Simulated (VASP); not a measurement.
# Band structure of CdCl₂, by element

CdCl₂, tetragonal, space group P4̄m2 (No. 115), with a = 4.077 Å and c = 5.347 Å. Calculated in VASP with the PBEsol functional (10 × 10 × 8 k-points). The size of the dots shows how much of each state lies on each element, as shares of the weight projected on atoms.

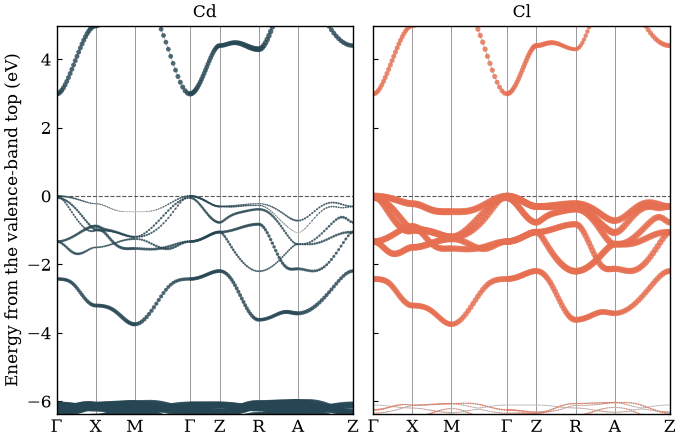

At the valence-band top, at Γ, 91 % of the weight lies on Cl and 9 % on Cd. At the conduction-band bottom, at Γ, 54 % of the weight lies on Cd and 46 % on Cl. Both band edges lie at Γ on this path. The smallest gap on the path, 2.99 eV, is a vertical one to within 0.01 eV. PBEsol as a rule gives too small a gap, so the measured one is probably larger. Spin–orbit coupling isn't included. This is not the usual form of CdCl₂, which has the space group R3̄m.

Cost of the run (VASP, SCF and bands, PBEsol, CdCl2, 3 atoms, k-mesh 10×10×8, cutoff 400 eV): 40 s of wall time on 4 MPI ranks of Intel Xeon Platinum 8488C (Sapphire Rapids), shared host.
